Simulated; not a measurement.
# Ionisation energy and size from C⁴⁺ to Ne⁴⁺

Aim: how ionisation energy and size change along these elements, and how far this level of theory lands from NIST. Each species and its ion are run in their NIST ground configurations.

Method: Dirac Kohn-Sham, PBE, spin-unpolarised, spherical densities, finite nucleus; open shells fill j = l - 1/2 first. Code: a radial shooting solver on a logarithmic mesh, Libxc functionals.

**1. What is computed**

| Quantity | Value |
| --- | --- |
| species | C⁴⁺, N⁴⁺, O⁴⁺, F⁴⁺, Ne⁴⁺ |
| runs | 10, each species and its next ion |

**2. C⁴⁺, [He]**

Settings of this run:

```text
Z 6
configuration [He]
relativity Dirac
functional pbe,pbe
spin unpolarised
j_filling energy
nucleus finite rms 2.4702 fm
c 137.035999084
```

**3. C⁵⁺, 1s1**

Changes since step 2:

```diff
@@ -1,3 +1,3 @@
 Z 6
-configuration [He]
+configuration 1s1
 relativity Dirac
```

**4. N⁴⁺, [He] 2s1**

Settings of this run:

```text
Z 7
configuration [He] 2s1
relativity Dirac
functional pbe,pbe
spin unpolarised
j_filling energy
nucleus finite rms 2.5582 fm
c 137.035999084
```

**5. N⁵⁺, [He]**

Changes since step 4:

```diff
@@ -1,3 +1,3 @@
 Z 7
-configuration [He] 2s1
+configuration [He]
 relativity Dirac
```

**6. O⁴⁺, [He] 2s2**

Settings of this run:

```text
Z 8
configuration [He] 2s2
relativity Dirac
functional pbe,pbe
spin unpolarised
j_filling energy
nucleus finite rms 2.6991 fm
c 137.035999084
```

**7. O⁵⁺, [He] 2s1**

Changes since step 6:

```diff
@@ -1,3 +1,3 @@
 Z 8
-configuration [He] 2s2
+configuration [He] 2s1
 relativity Dirac
```

**8. F⁴⁺, [He] 2s2 2p1**

Settings of this run:

```text
Z 9
configuration [He] 2s2 2p1
relativity Dirac
functional pbe,pbe
spin unpolarised
j_filling energy
nucleus finite rms 2.8976 fm
c 137.035999084
```

**9. F⁵⁺, [He] 2s2**

Changes since step 8:

```diff
@@ -1,3 +1,3 @@
 Z 9
-configuration [He] 2s2 2p1
+configuration [He] 2s2
 relativity Dirac
```

**10. Ne⁴⁺, [He] 2s2 2p2**

Settings of this run:

```text
Z 10
configuration [He] 2s2 2p2
relativity Dirac
functional pbe,pbe
spin unpolarised
j_filling energy
nucleus finite rms 3.0055 fm
c 137.035999084
```

**11. Ne⁵⁺, [He] 2s2 2p1**

Changes since step 10:

```diff
@@ -1,3 +1,3 @@
 Z 10
-configuration [He] 2s2 2p2
+configuration [He] 2s2 2p1
 relativity Dirac
```

**Question.** What will these runs give? Wanted: for each run, species; configuration; Δ-SCF; NIST; −ε(HOMO); its level; widest level; its <r>.

As calculated:

```tsv
species	configuration	Δ-SCF (eV)	NIST (eV)	−ε(HOMO) (eV)	its level	widest level	its <r> (bohr)
C⁴⁺	[He]	399.51	392.09 (theory)	357.73	1s1/2	1s1/2	0.268
N⁴⁺	[He] 2s1	97.107	97.890 (exp.)	87.572	2s1/2	2s1/2	1.05
O⁴⁺	[He] 2s2	114.28	113.90 (exp.)	102.72	2s1/2	2s1/2	0.931
F⁴⁺	[He] 2s2 2p1	113.67	114.25 (semi-emp.)	99.350	2p1/2	2s1/2	0.839
Ne⁴⁺	[He] 2s2 2p2	124.71	126.25 (exp.)	109.26	2p1/2	2s1/2	0.764
```

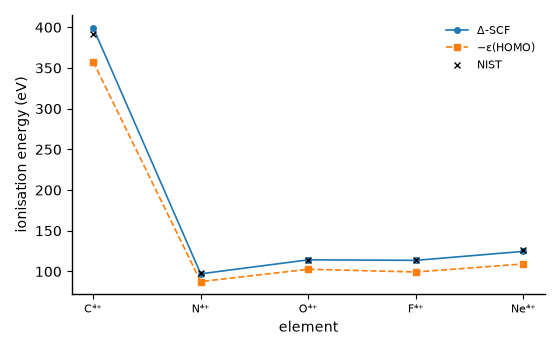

Computed and tabulated ionisation energies along the set.

In words: Reference values: NIST Atomic Spectra Database (exp. measured, semi-emp. semi-empirical, theory a theoretical value adopted there). By these runs, which need not match the measured order, C⁴⁺ holds its electron most tightly (399.51 eV) and N⁴⁺ least (97.107 eV); the widest outer orbital is the 2s1/2 of N⁴⁺. Against the measured or semi-empirical entries the Δ-SCF values err by -0.5 % on average (signed), at worst -1.2 % (Ne⁴⁺). For F⁴⁺, Ne⁴⁺ the highest level isn't the widest one, so −ε(HOMO) and <r> belong to different orbitals, and Δ-SCF follows the ion's typed configuration. Spin polarisation and multiplet splitting are left out, so open shells lie too high by an amount that depends on their filling.

**Sources of the measured values.**

NIST Atomic Spectra Database reports: ionisation energy of N⁴⁺ 97.8901 eV; ionisation energy of O⁴⁺ 113.899 eV; ionisation energy of Ne⁴⁺ 126.247 eV.

Timing: 10 timed runs behind this needed 0.03 to 0.05 s of wall time each (median 0.04 s), on one thread (processor not recorded).
